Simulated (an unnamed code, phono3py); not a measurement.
# SrO (Fm-3m): solver, mesh and scattering choices in phono3py

Aim: with force constants in hand, see how mesh, solver, isotopes and boundaries change the conductivity of SrO.

Experimental results on record:
- thermal conductivity 12 W/m/K near room temperature (given in “Combining the AFLOW GIBBS and Elastic Libraries to efficiently and robustly screen thermo-mechanical properties of solids”, 2017, arXiv:1611.05714)
- thermal conductivity 12 W/m/K near room temperature (given in “Predicting the lattice thermal conductivity of solids by solving the Boltzmann transport equation: AFLOW - AAPL an automated, accurate and efficient framework”, 2017, arXiv:1611.05481)

Main program and level: the unnamed code and phono3py 4.10.0; DFT r2SCAN, scalar-relativistic, plane waves, PAW; PAW set soft_1, in the first sound run; inputs show where later runs differ.

The database entry behind the starting cell differs from later determinations by our own check (about 0.5 % short), so it need not match the best structure at ambient conditions.

## 1. Starting point

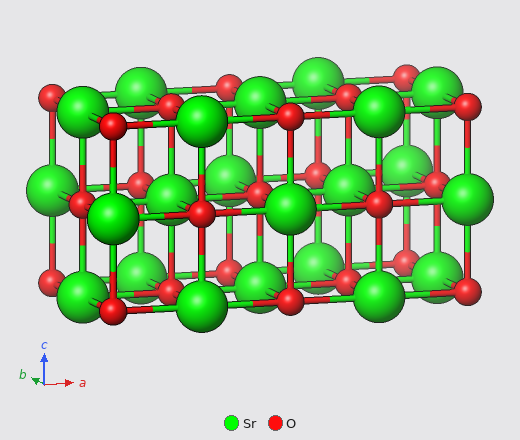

The cell as given, slightly off an axis (strontium green, oxygen red). 2×1×1 cells are drawn. This picture shows the conventional cell, with its axes. Some periodic images of atoms are drawn too.

## 2. The earlier run that gave the force constants

input.yaml reads:

```yaml
crystal:
  lattice:
    - [0.0, 2.5801148537, 2.5801148537]
    - [2.5801148537, 0.0, 2.5801148537]
    - [2.5801148537, 2.5801148537, 0.0]
  atoms:
    - { symbol: Sr, position: [0.5, 0.5, 0.5] }
    - { symbol: O, position: [0.0, 0.0, 0.0] }
kpoints:
  mp_grid: { grid: [6, 6, 6] }
hamiltonian:
  xc: r2scan
  pseudopotentials: { kind: paw, paw: { folder: soft_1 } }
scf:
  occupations: { method: fixed }
  lower_state_search: "off"
output:
  eigenvalues: true
phonons:
  method: fd
  dielectric: true
  qmesh: [6, 6, 6]
  temperatures: { t_max: 1000, t_step: 50 }
  qpath:
    path:
      - [[0.0, 0.0, 0.0], [0.5, 0.0, 0.5], [0.5, 0.25, 0.75], [0.375, 0.375, 0.75], [0.0, 0.0, 0.0], [0.5, 0.5, 0.5], [0.625, 0.25, 0.625], [0.5, 0.25, 0.75], [0.5, 0.5, 0.5], [0.375, 0.375, 0.75]]
      - [[0.625, 0.25, 0.625], [0.5, 0.0, 0.5]]
    npoints: 10
  third_order: { supercell: [3, 3, 3], pair_cutoff: 4.619 }
  lattice_thermal_conductivity:
    qmesh: [21, 21, 21]
    temperatures: [100.0, 150.0, 200.0, 300.0, 400.0, 500.0, 600.0, 800.0]
    isotope_mass_variance:
      - { species: O, variance: 3.359e-05 }
      - { species: Sr, variance: 6.1e-05 }
```

Command:

```sh
$ dft run input.yaml --threads 18 --pin off --max-ram 92160MiB --backend cuda --events-out ev --progress --plain --runs-dir out --max-vram 78GiB
```

Run time: 11 min. Hardware: 1 × NVIDIA GB200 with 18 threads of Arm Neoverse V2, shared host; peak memory 1.8 GiB.

Numbers from this step:

- highest frequency: 469.5 cm⁻¹
- κ at 300 K (relaxation time): 15.08 W/m/K
- κ at 300 K (full solution): 15.3 W/m/K
- dipole term: run
- third-order blocks: 686

## 3. Relaxation-time solution

The base run: each mode relaxes on its own with natural isotopes, and rates are split into normal and umklapp parts.

This step: DFT r2SCAN, scalar-relativistic, plane waves, PAW; PAW set soft_1; phono3py on the unnamed code's force constants (phono3py 4.10.0).

phono3py.yaml reads:

```yaml
phono3py:
  version: "4.10.0"
  frequency_unit_conversion_factor: 15.633302
  symmetry_tolerance: 1.00000e-05

physical_unit:
  atomic_mass: "AMU"
  length: "angstrom"

space_group:
  type: "Fm-3m"
  number: 225
  Hall_symbol: "-F 4 2 3"

primitive_matrix:
- [  1.000000000000000,  0.000000000000000,  0.000000000000000 ]
- [  0.000000000000000,  1.000000000000000,  0.000000000000000 ]
- [  0.000000000000000,  0.000000000000000,  1.000000000000000 ]

supercell_matrix:
- [   3,   0,   0 ]
- [   0,   3,   0 ]
- [   0,   0,   3 ]

# [primitive_cell block left out]
unit_cell:
  lattice:
  - [     0.000000000000000,     2.580114853700000,     2.580114853700000 ] # a
  - [     2.580114853700000,     0.000000000000000,     2.580114853700000 ] # b
  - [     2.580114853700000,     2.580114853700000,     0.000000000000000 ] # c
  points:
  - symbol: Sr # 1
    coordinates: [  0.500000000000000,  0.500000000000000,  0.500000000000000 ]
    mass: 87.620000
    reduced_to: 1
  - symbol: O # 2
    coordinates: [  0.000000000000000,  0.000000000000000,  0.000000000000000 ]
    mass: 15.999000
    reduced_to: 2

# [supercell block left out]
phonon_supercell_matrix:
- [   6,   0,   0 ]
- [   0,   6,   0 ]
- [   0,   0,   6 ]

# [phonon_primitive_cell block left out]
# [phonon_supercell block left out]
nac:
  born_effective_charge:
  - # 1 (Sr)
    - [  2.412776631096058,  0.000000000000000,  0.000000000000000 ]
    - [  0.000000000000000,  2.412776631096058,  0.000000000000000 ]
    - [  0.000000000000000,  0.000000000000000,  2.412776631096058 ]
  - # 2 (O)
    - [ -2.412776631096058,  0.000000000000000,  0.000000000000000 ]
    - [  0.000000000000000, -2.412776631096058,  0.000000000000000 ]
    - [  0.000000000000000,  0.000000000000000, -2.412776631096058 ]
  dielectric_constant:
    - [  3.511817046854623,  0.000000000000000,  0.000000000000000 ]
    - [  0.000000000000000,  3.511817046854624,  0.000000000000000 ]
    - [  0.000000000000000,  0.000000000000000,  3.511817046854624 ]
  unit_conversion_factor: 14.399645
```

Command:

```sh
$ phono3py phono3py.yaml --mesh 21 21 21 --br --isotope --nu --ts 100 150 200 300 400 500 600 800
```

What it wrote:

```text
Rust backend (phonors) using rayon (8 threads).
Running in phono3py.load mode.
Spglib version 2.8.0
----------------------------- General settings -----------------------------
Run mode: conductivity-RTA
HDF5 data compression filter: gzip
Crystal structure was read from "phono3py.yaml".
Supercell (dim): [3 3 3]
Phonon supercell (dim-fc2): [6 6 6]
Primitive matrix:
  [1. 0. 0.]
  [0. 1. 0.]
  [0. 0. 1.]
Spacegroup: Fm-3m (225)
Use -v option to watch primitive cell, unit cell, and supercell structures.
NAC parameters were read from "phono3py.yaml".
fc3 was read from "fc3.hdf5".
fc2 was read from "fc2.hdf5".
----------------------------- Force constants ------------------------------
Max drift of fc3: 0.00000300 (zzz) 0.00000300 (zzz) 0.00000300 (zzz)
Max drift of fc2: -0.00002100 (xx) -0.00002100 (xx)
--------------------------- Calculation settings ---------------------------
Non-analytical term correction (NAC): True
NAC unit conversion factor:  14.39964
BZ integration: Tetrahedron-method
Temperature:  100.0  150.0  200.0  300.0  400.0 ... 800.0
Cutoff frequency: 0.01
Mesh sampling: [ 21 21 21 ]
Generating grid system ... [ 21 21 21 ]
fc3-r2q-transformation over three atoms: True
--------------------------- Phonon calculations ----------------------------
Use NAC by Gonze et al. (no real space sum in current implementation)
  PRB 50, 13035(R) (1994), PRB 55, 10355 (1997)
  G-cutoff distance: 1.28, Number of G-points: 307, Lambda: 0.25
Running harmonic phonon calculations...
-------------------- Lattice thermal conductivity (RTA) --------------------
Running heat capacity calculations...
Running velocity calculations...
Running isotope scattering calculations with tetrahedron method...
======================= Grid point 0 (1/286) =======================
q-point: ( 0.00  0.00  0.00)
Boundary mean free path (millimeter): 1000.000
Mass variance parameters: 6.10e-05 3.36e-05
Number of triplets: 286
Frequency     group velocity (x, y, z)     |gv|
  -0.008   (   0.000    0.000    0.000)    0.000
  -0.008   (   0.000    0.000    0.000)    0.000
  -0.008   (   0.000    0.000    0.000)    0.000
   6.414   (   0.000    0.000    0.000)    0.000
   6.414   (   0.000    0.000    0.000)    0.000
   6.414   (   0.000    0.000    0.000)    0.000
======================= Grid point 1 (2/286) =======================
q-point: ( 0.05  0.00  0.00)
Boundary mean free path (millimeter): 1000.000
Mass variance parameters: 6.10e-05 3.36e-05
Number of triplets: 891
Frequency     group velocity (x, y, z)     |gv|
   0.561   ( -19.964   19.964   19.964)   34.578
   0.561   ( -19.964   19.964   19.964)   34.578
   0.929   ( -33.376   33.376   33.376)   57.810
   6.455   (  -3.035    3.035    3.035)    5.257
   6.455   (  -3.035    3.035    3.035)    5.257
  14.081   (   1.518   -1.518   -1.518)    2.630
[283 grid points left out]
======================= Grid point 2458 (286/286) =======================
q-point: ( 0.71  0.48  0.24)
Boundary mean free path (millimeter): 1000.000
Mass variance parameters: 6.10e-05 3.36e-05
Number of triplets: 2431
Frequency     group velocity (x, y, z)     |gv|
   4.344   (   0.000    0.277    9.388)    9.392
   4.924   (  -0.000   14.829    1.736)   14.930
   5.106   (   0.000  -12.370   -8.570)   15.049
   8.484   (  -0.000   18.671    1.416)   18.725
   8.615   (   0.000  -15.982    8.570)   18.135
   9.700   (  -0.000    2.961  -17.400)   17.650
=================== End of collection of collisions ===================
----------- Thermal conductivity (W/m-k) with tetrahedron method -----------
#  T(K)        xx         yy         zz         yz         xz         xy
  100.0      61.822     61.822     61.822      0.000     -0.000     -0.000
  150.0      34.088     34.088     34.088      0.000     -0.000     -0.000
  200.0      23.733     23.733     23.733      0.000     -0.000     -0.000
  300.0      14.978     14.978     14.978      0.000     -0.000     -0.000
  400.0      11.021     11.021     11.021      0.000     -0.000     -0.000
  500.0       8.740      8.740      8.740      0.000     -0.000     -0.000
  600.0       7.250      7.250      7.250      0.000     -0.000     -0.000
  800.0       5.413      5.413      5.413      0.000     -0.000     -0.000

Thermal conductivity related properties were written into
"kappa-m212121.hdf5".
Summary of calculation was written in "phono3py.yaml".
```

The job ended after 42 s (8 threads of Intel Xeon Platinum 8375C at 2.90GHz (Ice Lake), shared host; peak memory 0.14 GiB).

This step gave:

- κ at 300 K: 14.98 W/m/K
- κ xx, yy, zz at 300 K: 14.98, 14.98, 14.98 W/m/K
- normal share of three-phonon scattering at 300 K: 0.501

W/m/K. Kappa, by row:

| T (K) | xx | yy | zz | yz | xz | xy |
| --- | --- | --- | --- | --- | --- | --- |
| 100 | 61.82 | 61.82 | 61.82 | 0 | 0 | 0 |
| 150 | 34.09 | 34.09 | 34.09 | 0 | 0 | 0 |
| 200 | 23.73 | 23.73 | 23.73 | 0 | 0 | 0 |
| 300 | 14.98 | 14.98 | 14.98 | 0 | 0 | 0 |
| 400 | 11.02 | 11.02 | 11.02 | 0 | 0 | 0 |
| 500 | 8.74 | 8.74 | 8.74 | 0 | 0 | 0 |
| 600 | 7.25 | 7.25 | 7.25 | 0 | 0 | 0 |
| 800 | 5.413 | 5.413 | 5.413 | 0 | 0 | 0 |

The lattice thermal conductivity, xx by temperature:

| temperature (K) | lattice thermal conductivity, xx (W/m/K) |
| --- | --- |
| 100 | 61.8 |
| 150 | 34.1 |
| 200 | 23.7 |
| 300 | 15.0 |
| 400 | 11.0 |
| 500 | 8.74 |
| 600 | 7.25 |
| 800 | 5.41 |

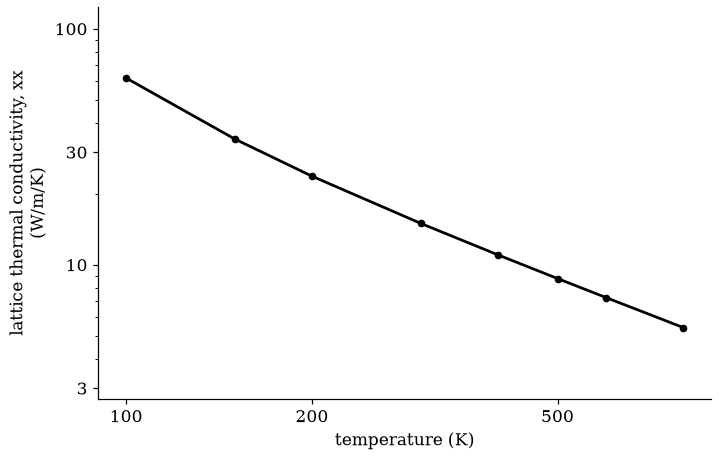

Lattice thermal conductivity, xx, plotted against temperature.

Mean scattering rate at 300 K against frequency:

| frequency (THz) | normal (1/ps) | umklapp (1/ps) |
| --- | --- | --- |
| 0.29 | 0.0153 | 5.3e-4 |
| 0.88 | 0.0108 | 0.00206 |
| 1.47 | 0.0281 | 0.00766 |
| 2.06 | 0.0745 | 0.0305 |
| 2.64 | 0.16 | 0.105 |
| 3.23 | 0.15 | 0.173 |
| 3.82 | 0.142 | 0.191 |
| 4.40 | 0.25 | 0.307 |
| 4.99 | 0.363 | 0.369 |
| 5.58 | 0.292 | 0.223 |
| 6.17 | 0.215 | 0.185 |
| 6.75 | 0.497 | 0.262 |
| 7.34 | 0.616 | 0.555 |
| 7.93 | 0.648 | 0.755 |
| 8.52 | 0.551 | 0.965 |
| 9.10 | 0.837 | 0.866 |
| 9.69 | 0.87 | 0.894 |
| 10.28 | 1.81 | 2.12 |
| 10.86 | 2.66 | 3.71 |
| 11.45 | 2.35 | 3.93 |
| 12.04 | 1.65 | 2.1 |
| 12.63 | 1.45 | 0.89 |
| 13.21 | 1.47 | 0.707 |
| 13.80 | 1.68 | 0.436 |

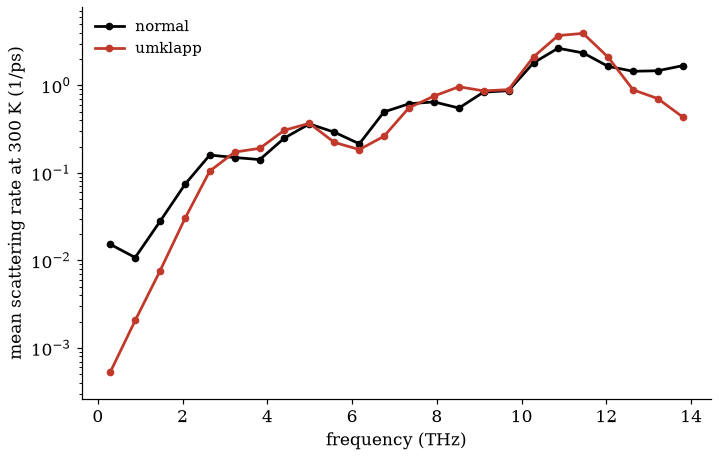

Mean scattering rate at 300 K against frequency.

The base value at 300 K is 15.0 W/(m K).

The lattice thermal conductivity, xx is 15.0 W/m/K at 300 K, going as T^-1.1 above 200 K.

## 4. Two programs, one set of constants

This step: DFT r2SCAN, scalar-relativistic, plane waves, PAW; PAW set soft_1 (unnamed code).

The unnamed code's figure includes its coherence part. Comparison, by row:

| T (K) | unnamed-code RTA (W/m/K) | phono3py RTA (W/m/K) | difference (%) |
| --- | --- | --- | --- |
| 100 | 61.86 | 61.82 | -0.06 |
| 150 | 34.15 | 34.09 | -0.18 |
| 200 | 23.81 | 23.73 | -0.34 |
| 300 | 15.08 | 14.98 | -0.66 |
| 400 | 11.15 | 11.02 | -1.17 |
| 500 | 8.884 | 8.74 | -1.62 |
| 600 | 7.408 | 7.25 | -2.13 |
| 800 | 5.595 | 5.413 | -3.25 |

## 5. Without isotopes, third order supercell 3×3×3, supercell 6×6×6

Leaving out the isotope term shows how much the natural mass disorder scatters.

This step: DFT r2SCAN, scalar-relativistic, plane waves, PAW; PAW set soft_1; phono3py on the unnamed code's force constants (phono3py 4.10.0).

phono3py.yaml is that of step 3.

Command:

```sh
$ phono3py phono3py.yaml --mesh 21 21 21 --br --ts 100 150 200 300 400 500 600 800
```

What it wrote:

```text
[banner, memory and clock lines left out]
Rust backend (phonors) using rayon (8 threads).
Running in phono3py.load mode.
Spglib version 2.8.0
----------------------------- General settings -----------------------------
Run mode: conductivity-RTA
HDF5 data compression filter: gzip
Crystal structure was read from "phono3py.yaml".
Supercell (dim): [3 3 3]
Phonon supercell (dim-fc2): [6 6 6]
Primitive matrix:
  [1. 0. 0.]
  [0. 1. 0.]
  [0. 0. 1.]
Spacegroup: Fm-3m (225)
Use -v option to watch primitive cell, unit cell, and supercell structures.
NAC parameters were read from "phono3py.yaml".
fc3 was read from "fc3.hdf5".
fc2 was read from "fc2.hdf5".
----------------------------- Force constants ------------------------------
Max drift of fc3: 0.00000300 (zzz) 0.00000300 (zzz) 0.00000300 (zzz)
Max drift of fc2: -0.00002100 (xx) -0.00002100 (xx)
--------------------------- Calculation settings ---------------------------
Non-analytical term correction (NAC): True
NAC unit conversion factor:  14.39964
BZ integration: Tetrahedron-method
Temperature:  100.0  150.0  200.0  300.0  400.0 ... 800.0
Cutoff frequency: 0.01
Mesh sampling: [ 21 21 21 ]
Generating grid system ... [ 21 21 21 ]
fc3-r2q-transformation over three atoms: True
--------------------------- Phonon calculations ----------------------------
  PRB 50, 13035(R) (1994), PRB 55, 10355 (1997)
  G-cutoff distance: 1.28, Number of G-points: 307, Lambda: 0.25
Running harmonic phonon calculations...
-------------------- Lattice thermal conductivity (RTA) --------------------
Running heat capacity calculations...
Running velocity calculations...
======================= Grid point 0 (1/286) =======================
q-point: ( 0.00  0.00  0.00)
Boundary mean free path (millimeter): 1000.000
Number of triplets: 286
Frequency     group velocity (x, y, z)     |gv|
  -0.008   (   0.000    0.000    0.000)    0.000
  -0.008   (   0.000    0.000    0.000)    0.000
  -0.008   (   0.000    0.000    0.000)    0.000
   6.414   (   0.000    0.000    0.000)    0.000
   6.414   (   0.000    0.000    0.000)    0.000
   6.414   (   0.000    0.000    0.000)    0.000
======================= Grid point 1 (2/286) =======================
q-point: ( 0.05  0.00  0.00)
Boundary mean free path (millimeter): 1000.000
Number of triplets: 891
Frequency     group velocity (x, y, z)     |gv|
   0.561   ( -19.964   19.964   19.964)   34.578
   0.561   ( -19.964   19.964   19.964)   34.578
   0.929   ( -33.376   33.376   33.376)   57.810
   6.455   (  -3.035    3.035    3.035)    5.257
   6.455   (  -3.035    3.035    3.035)    5.257
  14.081   (   1.518   -1.518   -1.518)    2.630
[283 grid points left out]
======================= Grid point 2458 (286/286) =======================
q-point: ( 0.71  0.48  0.24)
Boundary mean free path (millimeter): 1000.000
Number of triplets: 2431
Frequency     group velocity (x, y, z)     |gv|
   4.344   (   0.000    0.277    9.388)    9.392
   4.924   (  -0.000   14.829    1.736)   14.930
   5.106   (   0.000  -12.370   -8.570)   15.049
   8.484   (  -0.000   18.671    1.416)   18.725
   8.615   (   0.000  -15.982    8.570)   18.135
   9.700   (  -0.000    2.961  -17.400)   17.650
=================== End of collection of collisions ===================
----------- Thermal conductivity (W/m-k) with tetrahedron method -----------
#  T(K)        xx         yy         zz         yz         xz         xy
  100.0      63.120     63.120     63.120      0.000     -0.000     -0.000
  150.0      34.455     34.455     34.455      0.000     -0.000     -0.000
  200.0      23.905     23.905     23.905      0.000     -0.000     -0.000
  300.0      15.045     15.045     15.045      0.000     -0.000     -0.000
  400.0      11.057     11.057     11.057      0.000     -0.000     -0.000
  500.0       8.763      8.763      8.763      0.000     -0.000     -0.000
  600.0       7.265      7.265      7.265      0.000     -0.000     -0.000
  800.0       5.421      5.421      5.421      0.000     -0.000     -0.000

Thermal conductivity related properties were written into
"kappa-m212121.hdf5".
Summary of calculation was written in "phono3py.yaml".
```

The job ended after 37 s (8 threads; peak memory 0.14 GiB; 4.3 min of CPU time).

Numbers from this step:

```yaml
kappa_at_300_k: 15.04 W/m/K
kappa_xx_yy_zz_at_300_k: 15.04, 15.04, 15.04 W/m/K
```

W/m/K. Kappa, by row:

| T (K) | xx | yy | zz | yz | xz | xy |
| --- | --- | --- | --- | --- | --- | --- |
| 100 | 63.12 | 63.12 | 63.12 | 0 | 0 | 0 |
| 150 | 34.45 | 34.45 | 34.45 | 0 | 0 | 0 |
| 200 | 23.91 | 23.91 | 23.91 | 0 | 0 | 0 |
| 300 | 15.04 | 15.04 | 15.04 | 0 | 0 | 0 |
| 400 | 11.06 | 11.06 | 11.06 | 0 | 0 | 0 |
| 500 | 8.763 | 8.763 | 8.763 | 0 | 0 | 0 |
| 600 | 7.265 | 7.265 | 7.265 | 0 | 0 | 0 |
| 800 | 5.421 | 5.421 | 5.421 | 0 | 0 | 0 |

κ at 300 K goes from 15.0 in the base run to 15.0 W/(m K).

[end of part 1 of 5]

[Logs are printed without paths, hosts, clocks, repeated set-up lines and the standing remarks that a program may print on its own settings, such as how far it seeks lower states.]

[Hosts, paths, dates, database ids (printed as entryN), source tags and the programs' standing remarks are cut or masked in the printed files.]

[A step with changed settings may run another functional than the one named; its input shows which.]
